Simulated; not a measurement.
**BP (F-43m): P_i (4-fold void), q = −2**

Aim: the structure, spin and electronic states of P_i (4-fold void) in BP (F-43m) with charge −2. The model is a cell of 54 host atoms with 1 P put in.

Calculated with an electronic-structure code; plane-wave PAW DFT, r2SCAN; relaxation and single points of a defect supercell at fixed charge in a uniform background.

### 1. The structure

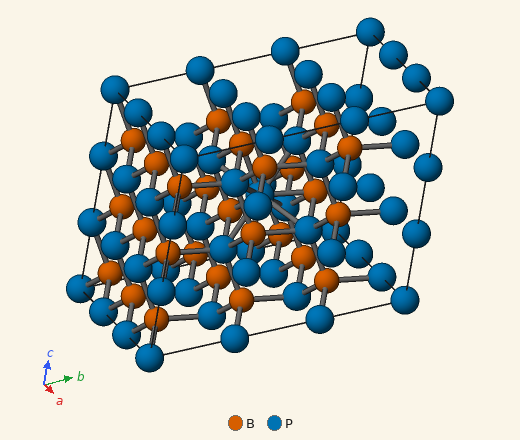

The cell as given, slightly off an axis (boron orange, phosphorus blue). Bonds to atoms that aren't drawn are left out. Some periodic images of atoms are drawn too.

The cell holds 55 atoms: 27 B and 28 P. Its edges and angles: a = 9.623 Å, b = 9.623 Å, c = 9.623 Å, α = 60.0°, β = 60.0°, γ = 60.0°. It derives from BP (space group F-43m). Nearest the centre at fractional (0.750, 0.083, 0.750): P55 at 0.00 Å, B41 at 1.96 Å, B5 at 1.96 Å, B37 at 1.96 Å, B47 at 1.96 Å, P52 at 2.27 Å, P36 at 2.27 Å, P54 at 2.27 Å. The cell carries charge −2.

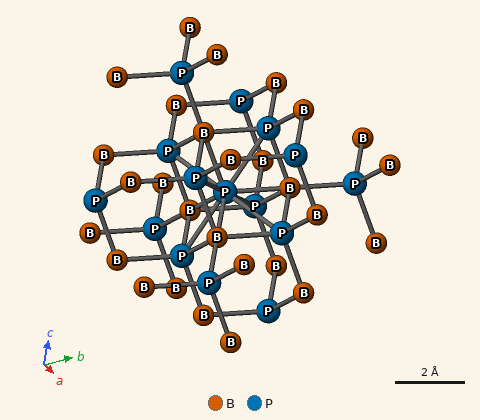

The atoms within 5 Å of the centre.

Known beforehand: the electronic dielectric constant, 9.31, and the static one, 9.42, computed on the host (DFPT, PBEsol, on the r2SCAN cell), and a cell off the functional's own equilibrium shifts the ionic part.

The cell's shortest repeat is 9.6 Å.

Spin is on, and the cell's moment is fixed at 1 μB.

### 2. Geometry, r2SCAN

Each atom starts 0.05 Å or so off its site in a random direction: a symmetric start keeps its symmetry, and would miss off-centre moves and Jahn–Teller distortions. Forces are taken on a 2×2×2 shifted mesh. The cell holds 2 electrons more than the neutral one, with a uniform background that keeps it neutral on the whole. The electron count is odd, so at least one spin is unpaired; this run locks the moment at 1 μB.

qm2_M1.relax/input.yaml

```yaml
crystal:
  lattice:
    - [0.0, 6.80455623, 6.80455623]
    - [6.80455623, 0.0, 6.80455623]
    - [6.80455623, 6.80455623, 0.0]
  atoms:
    - { symbol: B, position: [0.0, 0.0, 0.0] }
    - { symbol: P, position: [0.25, 0.25, 0.25] }
    - { symbol: B, position: [0.0, 0.0, 0.33333333] }
    - { symbol: P, position: [0.25, 0.25, 0.58333333] }
    - { symbol: B, position: [0.0, 0.0, 0.66666667] }
    - { symbol: P, position: [0.25, 0.25, 0.91666667] }
    - { symbol: B, position: [0.0, 0.33333333, 0.0] }
    - { symbol: P, position: [0.25, 0.58333333, 0.25] }
    - { symbol: B, position: [0.0, 0.33333333, 0.33333333] }
    - { symbol: P, position: [0.25, 0.58333333, 0.58333333] }
    - { symbol: B, position: [0.0, 0.33333333, 0.66666667] }
    - { symbol: P, position: [0.25, 0.58333333, 0.91666667] }
    - { symbol: B, position: [0.0, 0.66666667, 0.0] }
    - { symbol: P, position: [0.25, 0.91666667, 0.25] }
    - { symbol: B, position: [0.0, 0.66666667, 0.33333333] }
    - { symbol: P, position: [0.25, 0.91666667, 0.58333333] }
    - { symbol: B, position: [0.0, 0.66666667, 0.66666667] }
    - { symbol: P, position: [0.25, 0.91666667, 0.91666667] }
    - { symbol: B, position: [0.33333333, 0.0, 0.0] }
    - { symbol: P, position: [0.58333333, 0.25, 0.25] }
    - { symbol: B, position: [0.33333333, 0.0, 0.33333333] }
    - { symbol: P, position: [0.58333333, 0.25, 0.58333333] }
    - { symbol: B, position: [0.33333333, 0.0, 0.66666667] }
    - { symbol: P, position: [0.58333333, 0.25, 0.91666667] }
    - { symbol: B, position: [0.33333333, 0.33333333, 0.0] }
    - { symbol: P, position: [0.58333333, 0.58333333, 0.25] }
    - { symbol: B, position: [0.33333333, 0.33333333, 0.33333333] }
    - { symbol: P, position: [0.58333333, 0.58333333, 0.58333333] }
    - { symbol: B, position: [0.33333333, 0.33333333, 0.66666667] }
    - { symbol: P, position: [0.58333333, 0.58333333, 0.91666667] }
    - { symbol: B, position: [0.33333333, 0.66666667, 0.0] }
    - { symbol: P, position: [0.58333333, 0.91666667, 0.25] }
    - { symbol: B, position: [0.33333333, 0.66666667, 0.33333333] }
    - { symbol: P, position: [0.58333333, 0.91666667, 0.58333333] }
    - { symbol: B, position: [0.33333333, 0.66666667, 0.66666667] }
    - { symbol: P, position: [0.58333333, 0.91666667, 0.91666667] }
    - { symbol: B, position: [0.66666667, 0.0, 0.0] }
    - { symbol: P, position: [0.91666667, 0.25, 0.25] }
    - { symbol: B, position: [0.66666667, 0.0, 0.33333333] }
    - { symbol: P, position: [0.91666667, 0.25, 0.58333333] }
    - { symbol: B, position: [0.66666667, 0.0, 0.66666667] }
    - { symbol: P, position: [0.91666667, 0.25, 0.91666667] }
    - { symbol: B, position: [0.66666667, 0.33333333, 0.0] }
    - { symbol: P, position: [0.91666667, 0.58333333, 0.25] }
    - { symbol: B, position: [0.66666667, 0.33333333, 0.33333333] }
    - { symbol: P, position: [0.91666667, 0.58333333, 0.58333333] }
    - { symbol: B, position: [0.66666667, 0.33333333, 0.66666667] }
    - { symbol: P, position: [0.91666667, 0.58333333, 0.91666667] }
    - { symbol: B, position: [0.66666667, 0.66666667, 0.0] }
    - { symbol: P, position: [0.91666667, 0.91666667, 0.25] }
    - { symbol: B, position: [0.66666667, 0.66666667, 0.33333333] }
    - { symbol: P, position: [0.91666667, 0.91666667, 0.58333333] }
    - { symbol: B, position: [0.66666667, 0.66666667, 0.66666667] }
    - { symbol: P, position: [0.91666667, 0.91666667, 0.91666667] }
    - { symbol: P, position: [0.75, 0.083333, 0.75] }
  host:
    repeats: [3, 3, 3]
    atoms:
      - { symbol: B, position: [0.0, 0.0, 0.0] }
      - { symbol: P, position: [0.75, 0.75, 0.75] }
total_charge: -2
basis:
  ecutwfc: 500
  xc_grid: 2
hamiltonian:
  xc: r2scan
  pseudopotentials: { kind: paw, paw: { folder: soft_1 } }
kpoints:
  mp_grid: { grid: [2, 2, 2], shift: [0.5, 0.5, 0.5] }
magnetization:
  spin_polarized: true
  initial_magnetization: 1
  spin_locking: { lock_magnetization: hard }
scf:
  occupations: { method: fixed }
  max_iter: 80
output:
  forces: true
  charged_corrections:
    epsilon: 9.31
    static_epsilon: 9.42
    defect_position: [0.75, 0.083333, 0.75]
relax:
  f_tol: 0.02
  max_steps: 80
  random_displacement: { amplitude: 0.05, seed: 5218 }
checkpoint:
  write: "../qm2_M1.relax.run"
  compress: false
  write_wavefunctions: true
  write_every: 100000
```

Command:

```bash
dft run input.yaml --threads 4 --pin off --max-ram 7536MiB --backend cpu --events-out ev --progress --plain --runs-dir out
```

Numbers of over 12 decimals in the logs are rounded to 6 here.

Log:

```text
[... repeated set-up lines and file paths are left out, and long positions are rounded to six places ...]
Warning: This run holds its total moment fixed (magnetization.spin_locking.lock_magnetization: hard) and mixes its density by anderson or broyden (scf.mixing.algorithm, typed or taken by auto). [...]
Engine: dft, aarch64-unknown-linux-gnu
Pseudopotentials: kind: paw
Pseudopotential: B, paw, valence charge 3, recommended cutoff 500 eV (meta_gga), soft_1/B.paw
Pseudopotential: P, paw, valence charge 5, recommended cutoff 500 eV (meta_gga), soft_1/P.paw
Functional definition: r2SCAN
  parameter k0 = 0.174
  parameter k1 = 0.065
  parameter a1 = 4.9479
  exchange = r2scan_x(k0 = k0, k1 = k1, a1 = a1)
  correlation = r2scan_c
Crystal: 55 atoms, lattice volume = 630.129 Å³
Basis set: ecut = 500 eV, 16049 PW (Γ), exchange–correlation on 144×144×144 points (8 copies of the dense FFT grid, shifted against one another)
Bands: 167, of which v1, the nominal top of the filled ones, is band 112 counted from 1 (111 counted from 0)
Symmetry: 1 space group operations
k-points: 4 of 8 (time reversal used)
Non-local potential: B, projectors of the file, l = 0: 2, l = 1: 2, l = 2: 1
Non-local potential: P, projectors of the file, l = 0: 2, l = 1: 2, l = 2: 1
PAW form: soft (Blöchl's): semilocal exchange-correlation on the pseudo side does not see the compensation charge
PAW frozen core: B, regenerated for the run's functional (the file was generated under x = pbe(κ = 0.804, μ = 0.219515), c = pbe(β = 0.066725))
PAW frozen core: P, regenerated for the run's functional (the file was generated under x = pbe(κ = 0.804, μ = 0.219515), c = pbe(β = 0.066725))
PAW one-centre angular grid: B, 302 points (default); XC on 223 of its mesh's 2233 points in the sphere
PAW one-centre angular grid: P, 302 points (default); XC on 160 Gauss nodes
Initial density: superposition of atomic densities (chi_scale 0.1, normalization cell)
Starting moments: Σ|m| = 1 μB on 55 of 55 sites
Initial wavefunctions: pseudopotential atomic-orbital guess
Functional: x = r2scan, c = r2scan; τ floored in thin density (d = 2e-4 eV/Å³)
SCF iter   1: F=—  HF=-25482.976308 eV  |F-HF|=—  |Δ(HF+E_count)|=         —  Δρ=4.16e-2 (↑4.14e-2 ↓4.16e-2)  dr2=4.65e1  dr2_τ=1.47e0  dr2_m=1.02e-2  M=1.000 μB ∫|m|=1.000 μB  β_m=1.20  ethr=3.10e-3  ⟨swp⟩=6.2  Hψ=4820  notcnv=0  defer=413
preconditioner: auto → Resta (q_TF=auto, 2.295 Å⁻¹)  ε∞=4.5  [insulator: Δε(μ)=0.020 eV  Ē_g=11.733 eV  n_scr=136 (ndim 8)  ℏωp=22.1 eV  f_vac=0.000  ε∞_Penn≈4.5]
spin=Collinear: Resta preconditioning applied to the charge; magnetization (m = ρ↑ − ρ↓) channel mixes plain (no charge-response kernel on spin).
SCF iter   2: F=—  HF=-25477.080699 eV  |F-HF|=—  |Δ(HF+E_count)|=    5.90e0  Δρ=2.87e-2 (↑2.87e-2 ↓2.86e-2)  dr2=2.09e1  dr2_τ=4.49e-2  dr2_m=8.04e-4  M=1.000 μB ∫|m|=1.041 μB  β_m=1.20  ethr=3.10e-3  ⟨swp⟩=2.0  Hψ=2079  notcnv=0  defer=411  κ⁻¹=1.0e0(r=1)
SCF iter   3: F=—  HF=-25473.817479 eV  |F-HF|=—  |Δ(HF+E_count)|=    3.26e0  Δρ=1.02e-2 (↑1.01e-2 ↓1.02e-2)  dr2=2.33e0  dr2_τ=1.02e-2  dr2_m=2.44e-4  M=1.000 μB ∫|m|=1.145 μB  β_m=1.20  ethr=3.10e-3  ⟨swp⟩=2.4  Hψ=1887  notcnv=0  defer=414  κ⁻¹=6.8e-2(r=2)
SCF iter   4: F=—  HF=-25473.717417 eV  |F-HF|=—  |Δ(HF+E_count)|=   1.00e-1  Δρ=5.03e-3 (↑5.03e-3 ↓5.02e-3)  dr2=6.35e-1  dr2_τ=2.10e-3  dr2_m=9.09e-5  M=1.000 μB ∫|m|=1.136 μB  β_m=1.20  ethr=1.05e-3  ⟨swp⟩=3.0  Hψ=1678  notcnv=0  defer=427  κ⁻¹=6.5e-3(r=3)
SCF iter   5: F=—  HF=-25473.687959 eV  |F-HF|=—  |Δ(HF+E_count)|=   2.95e-2  Δρ=8.90e-4 (↑8.90e-4 ↓8.90e-4)  dr2=1.30e-2  dr2_τ=3.59e-4  dr2_m=1.00e-4  M=1.000 μB ∫|m|=1.086 μB  β_m=1.20  ethr=2.85e-4  ⟨swp⟩=3.0  Hψ=1851  notcnv=0  defer=428  κ⁻¹=1.0e-4(r=4)
SCF iter   6: F=—  HF=-25473.692641 eV  |F-HF|=—  |Δ(HF+E_count)|=   4.68e-3  Δρ=5.63e-4 (↑5.62e-4 ↓5.63e-4)  dr2=3.80e-3  dr2_τ=1.09e-4  dr2_m=6.95e-6  M=1.000 μB ∫|m|=1.107 μB  β_m=1.20  ethr=5.83e-6  ⟨swp⟩=3.0  Hψ=1872  notcnv=0  defer=428  κ⁻¹=3.6e-5(r=5)
SCF iter   7: F=—  HF=-25473.694179 eV  |F-HF|=—  |Δ(HF+E_count)|=   1.54e-3  Δρ=2.49e-4 (↑2.44e-4 ↓2.49e-4)  dr2=7.67e-4  dr2_τ=1.98e-5  dr2_m=5.69e-6  M=1.000 μB ∫|m|=1.111 μB  β_m=1.20  ethr=1.70e-6  ⟨swp⟩=2.5  Hψ=2281  notcnv=0  defer=428  κ⁻¹=1.8e-5(r=6)
SCF iter   8: F=—  HF=-25473.694760 eV  |F-HF|=—  |Δ(HF+E_count)|=   5.82e-4  Δρ=5.42e-5 (↑5.42e-5 ↓5.28e-5)  dr2=6.00e-5  dr2_τ=3.73e-7  dr2_m=1.16e-6  M=1.000 μB ∫|m|=1.107 μB  β_m=1.20  ethr=3.44e-7  ⟨swp⟩=2.1  Hψ=1839  notcnv=0  defer=428  κ⁻¹=2.2e-6(r=7)
SCF iter   9: F=—  HF=-25473.694779 eV  |F-HF|=—  |Δ(HF+E_count)|=   1.89e-5  Δρ=1.87e-5 (↑1.86e-5 ↓1.87e-5)  dr2=6.73e-6  dr2_τ=1.96e-7  dr2_m=1.19e-7  M=1.000 μB ∫|m|=1.105 μB  β_m=1.20  ethr=4.48e-9  ⟨swp⟩=6.0  Hψ=4601  notcnv=0  κ⁻¹=5.1e-7(r=8)
SCF iter  10: F=-25473.694774 eV  HF=-25473.694776 eV  |F-HF|=2.46e-6  |Δ(HF+E_count)|=   2.92e-6  Δρ=8.56e-6 (↑8.02e-6 ↓8.56e-6)  dr2=1.06e-6  dr2_τ=9.98e-8  dr2_m=1.93e-8  M=1.000 μB ∫|m|=1.105 μB  ethr=3.02e-9  ⟨swp⟩=4.8  Hψ=3254  notcnv=0
SCF 1 converged in 10 iterations: F = -25473.694774 eV  dr2 = 1.06e-6
  greatest PAW one-centre occupation: 0.844 electrons in one spin orbital (limit 2), on the P atom at site 54 (counted from 0), in its partial waves of l = 0
relax step   1: F+E_penalty+E_count = -25473.69477360 eV  Δ(F+E_penalty+E_count) = +0.000e0 eV  max|allowed force component| = 2.844e0 eV/Å  Δτ_max = 0.0000 Å  (10 SCF iters, dr2 threshold 1.00e-5 eV, accepted)
[... the SCF cycles and remarks between the steps are left out from here to the last step ...]
relax step   2: F+E_penalty+E_count = -25475.29922829 eV  Δ(F+E_penalty+E_count) = -1.604e0 eV  max|allowed force component| = 1.601e0 eV/Å  Δτ_max = 0.0734 Å  (7 SCF iters, dr2 threshold 1.00e-4 eV, accepted)
relax step   3: F+E_penalty+E_count = -25476.09396008 eV  Δ(F+E_penalty+E_count) = -7.947e-1 eV  max|allowed force component| = 7.702e-1 eV/Å  Δτ_max = 0.2000 Å  (7 SCF iters, dr2 threshold 1.00e-4 eV, accepted)
relax step   4: F+E_penalty+E_count = -25476.35874851 eV  Δ(F+E_penalty+E_count) = -2.648e-1 eV  max|allowed force component| = 1.416e0 eV/Å  Δτ_max = 0.0931 Å  (8 SCF iters, dr2 threshold 1.00e-4 eV, accepted)
relax step   5: F+E_penalty+E_count = -25476.90596950 eV  Δ(F+E_penalty+E_count) = -5.472e-1 eV  max|allowed force component| = 2.255e0 eV/Å  Δτ_max = 0.1950 Å  (8 SCF iters, dr2 threshold 1.00e-4 eV, accepted)
relax step   6: F+E_penalty+E_count = -25477.77275863 eV  Δ(F+E_penalty+E_count) = -8.668e-1 eV  max|allowed force component| = 2.554e0 eV/Å  Δτ_max = 0.1939 Å  (8 SCF iters, dr2 threshold 1.00e-4 eV, accepted)
[...]
relax step  17: F+E_penalty+E_count = -25479.90937902 eV  Δ(F+E_penalty+E_count) = +2.854e-4 eV  max|allowed force component| = 4.583e-2 eV/Å  Δτ_max = 0.0052 Å  (8 SCF iters, rejected (line search))
SCF iter   1: F=—  HF=-25479.910539 eV  |F-HF|=—  |Δ(HF+E_count)|=         —  Δρ=1.08e-4 (↑1.06e-4 ↓1.08e-4)  dr2=2.06e-4  dr2_τ=3.44e-5  dr2_m=1.38e-7  M=1.000 μB ∫|m|=1.021 μB  β_m=1.20  ethr=9.86e-7  ⟨swp⟩=5.0  Hψ=2724  notcnv=0  defer=428
SCF iter   2: F=—  HF=-25479.910615 eV  |F-HF|=—  |Δ(HF+E_count)|=   7.63e-5  Δρ=8.05e-5 (↑8.01e-5 ↓8.05e-5)  dr2=1.09e-4  dr2_τ=2.66e-7  dr2_m=5.43e-9  M=1.000 μB ∫|m|=1.021 μB  β_m=1.20  ethr=9.24e-8  ⟨swp⟩=2.8  Hψ=2077  notcnv=0  defer=428  κ⁻¹=1.0e0(r=1)
SCF iter   3: F=—  HF=-25479.910597 eV  |F-HF|=—  |Δ(HF+E_count)|=   1.80e-5  Δρ=3.46e-5 (↑3.46e-5 ↓3.43e-5)  dr2=1.76e-5  dr2_τ=5.56e-8  dr2_m=3.46e-9  M=1.000 μB ∫|m|=1.021 μB  β_m=1.20  ethr=4.87e-8  ⟨swp⟩=2.4  Hψ=1677  notcnv=0  defer=426  κ⁻¹=2.5e-1(r=2)
SCF iter   4: F=—  HF=-25479.910392 eV  |F-HF|=—  |Δ(HF+E_count)|=   2.05e-4  Δρ=8.56e-6 (↑8.56e-6 ↓8.43e-6)  dr2=1.59e-6  dr2_τ=2.42e-9  dr2_m=1.08e-9  M=1.000 μB ∫|m|=1.021 μB  β_m=1.20  ethr=7.89e-9  ⟨swp⟩=3.0  Hψ=1832  notcnv=0  defer=425  κ⁻¹=5.5e-3(r=3)
SCF iter   5: F=—  HF=-25479.910392 eV  |F-HF|=—  |Δ(HF+E_count)|=   2.21e-7  Δρ=2.74e-6 (↑2.60e-6 ↓2.74e-6)  dr2=1.30e-7  dr2_τ=3.50e-10  dr2_m=8.71e-10  M=1.000 μB ∫|m|=1.021 μB  β_m=1.20  ethr=7.13e-10  ⟨swp⟩=2.2  Hψ=1670  notcnv=0  defer=425  κ⁻¹=2.5e-4(r=4)
SCF iter   6: F=-25479.910392 eV  HF=-25479.910392 eV  |F-HF|=1.75e-9  |Δ(HF+E_count)|=   5.65e-8  Δρ=1.26e-6 (↑1.26e-6 ↓1.26e-6)  dr2=3.55e-8  dr2_τ=1.22e-10  dr2_m=2.04e-10  M=1.000 μB ∫|m|=1.021 μB  ethr=4.48e-11  ⟨swp⟩=4.0  Hψ=3349  notcnv=0
SCF 18 converged in 6 iterations: F = -25479.910392 eV  dr2 = 3.55e-8
relax step  18: F+E_penalty+E_count = -25479.91039207 eV  Δ(F+E_penalty+E_count) = -7.277e-4 eV  max|allowed force component| = 6.969e-3 eV/Å  Δτ_max = 0.0025 Å  (6 SCF iters, accepted)
NSCF: frozen V_eff on 4 k-points
the band table was solved once a step of the walk had ended and its energy, with any forces and stress, was formed, with the checks that follow a solve (8092 applications of the Hamiltonian). They found nothing against the state; [...]
iter 1 solved again at ethr=1.59e-11 eV; its pass at ethr=3.10e-3 eV (dr2=3.56e-8 eV) is discarded
SCF iter   1: F=—  HF=-25479.910392 eV  |F-HF|=—  |Δ(HF+E_count)|=         —  Δρ=1.26e-6 (↑1.26e-6 ↓1.26e-6)  dr2=3.55e-8  dr2_τ=1.22e-10  dr2_m=2.03e-10  M=1.000 μB ∫|m|=1.021 μB  β_m=1.20  ethr=1.59e-11  ⟨swp⟩=1.0  Hψ=3736  notcnv=0
SCF iter   2: F=-25479.910392 eV  HF=-25479.910392 eV  |F-HF|=3.87e-9  |Δ(HF+E_count)|=   1.75e-9  Δρ=9.44e-7 (↑9.44e-7 ↓9.40e-7)  dr2=1.95e-8  dr2_τ=5.30e-11  dr2_m=1.04e-11  M=1.000 μB ∫|m|=1.021 μB  ethr=1.59e-11  ⟨swp⟩=3.0  Hψ=2299  notcnv=0
SCF 19 converged in 2 iterations: F = -25479.910392 eV  dr2 = 1.95e-8
NSCF: frozen V_eff on 4 k-points
the band table was solved once a step of the walk had ended and its energy, with any forces and stress, was formed, with the checks that follow a solve (4879 applications of the Hamiltonian). They found nothing against the state; [...]
SCF converged after 2 iterations
Stability not checked: this state was not tested for a lower state beside it, because the mixer in use, unlike msr1, does not test its closes by its own steps (another_mixer; see scf.mixing.algorithm and scf.lower_state_search)
Magnetization: 1.0000 μB (112.0000 up, 111.0000 down)
Absolute magnetization: 1.0220 μB (∫|ρ↑−ρ↓|, with the PAW one-centre terms)
Spin contamination: 0.0004 ħ² per cell (⟨S²⟩ above its minimum at these occupations)
Per-site moments (μB) at R_I (Å): [(0.00613376, 0.809118), (0.00574677, 0.808586), (0.00354358, 0.808144), [... 52 left out ...]
Free energy (F): -25479.910392 eV
Harris-Foulkes:  -25479.910392 eV  (|F-HF|=3.87e-9)
Internal energy: -25479.910392 eV  (E = F + TS)
E sigma→0 (E₀):  -25479.910392 eV
Fermi energy:    11.267571 (↑ 11.385118, ↓ 10.292016) eV
--- Per-component energies (eV) ---
  E_band       = 598.136805
  E_kinetic    = 3404.312413
  E_local      = -1676.263952  (includes V_loc(G=0)·N_el)
  E_nonlocal   = 1091.032034
  E_hartree    = 492.773931
  E_xc         = -2843.926204
  E_vxc        = -3059.561243  (∫ρ·V_xc dr)
  E_paw        = -18000.976288  (= ΣΔE_a)
  E_vpaw       = -286.569928  (= ΣTr[D̂ρ^β])
  E_aug_tail   = 0.000007  (compensation charges beyond the density's cutoff)
  E_vtau       = 139.639665  (kinetic-family band-sum trace: ∫τ·v_τ [+ j·A + Jᵃ·Aᵃ] dr)
  E_ewald      = -7943.820810
  E_core_change = -3.041523  (= ΣΔE_core)
  E_smearing   = -0.000000  (= −TS)
  E_closure    = 0.000000  (closes the sum)
  E_deformation_potential = -33.265274  (in the stress; not in F)
  Σ components = -25479.910392   (vs F -25479.910392, Δ=0.00e0)
--- Forces (eV/Å), atoms counted from 1 ---
  atom   1  B     -0.00114950     0.00152136    -0.00065490
  atom   2  P     -0.00119878    -0.00093455    -0.00120412
  [... 2 atoms left out ...]
  atom   5  B     -0.00116028     0.00008725    -0.00010645
  [... 16 atoms left out ...]
  atom  22  P     -0.00120209    -0.00412918    -0.00381625
  [... 1 atom left out ...]
  atom  24  P      0.00121714    -0.00066388    -0.00024982
  [... 11 atoms left out ...]
  atom  36  P      0.00115464     0.00067277    -0.00039287
  atom  37  B     -0.00175313    -0.00119294     0.00009201
  [... 3 atoms left out ...]
  atom  41  B     -0.00346259     0.00302152    -0.00126850
  [... 5 atoms left out ...]
  atom  47  B      0.00063481    -0.00043175    -0.00109164
  [... 4 atoms left out ...]
  atom  52  P      0.00023748     0.00264487    -0.00241219
  [... 1 atom left out ...]
  atom  54  P      0.00121418    -0.00127171    -0.00084764
  atom  55  P     -0.00062743     0.00696511    -0.00040378
  max |Σ_I F_I| component: 2.61e-3 eV/Å
--- Charged-cell corrections in eV (Makov–Payne, q = -2.000 e, ε = 9.420) ---
  F (periodic)     = -25479.910392  (uncorrected; the corrections below are reported, never added to it)
  E_corr1          = +1.029977  (monopole, q²α_M/2εL)
  F Makov-Payne    = -25478.880415  (F + E_corr1; no measured alignment; for a localised charge, not one spread in a band: unchecked)
  no potential alignment in this run, which stands beside a crystal: run the host's input off dft write-host-input, and read the two finished runs by dft place-levels (neither reads a slab, a wire or a sheet, whose cell leaves a vacuum)
--- Band table (eV; the first three rows and the last of 8) ---
  k-point 0 ↑: bands = ["-7.0249", "-6.0252", "-5.4551", "-5.3709", [... 159 left out ...] "16.6493", "16.7001", "16.8023", "16.8838"]
  k-point 1 ↑: bands = ["-6.7625", "-6.2679", "-5.8951", "-5.6449", [... 159 left out ...] "15.9505", "15.9916", "16.0351", "16.0774"]
  [... further k-points left out ...]
--- Relaxed structure (18 steps of the walk, 16 accepted, 0 SCFs on fresh bases) ---
  F+E_penalty+E_count = -25479.91039207 eV   max|allowed force component| = 6.969e-3 eV/Å
  atoms:
    - { symbol: B, position: [0.002655, -0.004158, 0.005284] }
    - { symbol: P, position: [0.249401, 0.245451, 0.254096] }
    [... 2 atoms left out ...]
    - { symbol: B, position: [0.007554, -0.008522, 0.674101] }
    [... 16 atoms left out ...]
    - { symbol: P, position: [0.517809, 0.368504, 0.520221] }
    [... 1 atom left out ...]
    - { symbol: P, position: [0.587747, 0.242002, 0.930090] }
    [... 11 atoms left out ...]
    - { symbol: P, position: [0.585285, 0.910404, 0.924114] }
    - { symbol: B, position: [0.670043, -0.007261, 0.008508] }
    [... 3 atoms left out ...]
    - { symbol: B, position: [0.678402, -0.028694, 0.684808] }
    [... 5 atoms left out ...]
    - { symbol: B, position: [0.690374, 0.320009, 0.694279] }
    [... 4 atoms left out ...]
    - { symbol: P, position: [0.925075, 0.901596, 0.591387] }
    [... 1 atom left out ...]
    - { symbol: P, position: [0.920265, 0.910533, 0.922917] }
    - { symbol: P, position: [0.707964, 0.178319, 0.599543] }
```

Wall time 16 min (4 threads of Arm Neoverse V1, shared host); peak memory 3.6 GiB.

(Continued in part 2 of 2.)

[Logs are printed without paths, hosts, clocks, repeated set-up lines and the standing remarks that a program may print on its own settings, such as how far it seeks lower states.]

[Hosts, paths, dates, database ids (printed as entryN), source tags and the programs' standing remarks are cut or masked in the printed files.]

[A defect's name tells the site on which it was built; relaxed atoms can leave that site.]

[For some hosts the program warned that the k-mesh of the response run may be too coarse for force constants and the static dielectric constant; such warnings are not shown here.]
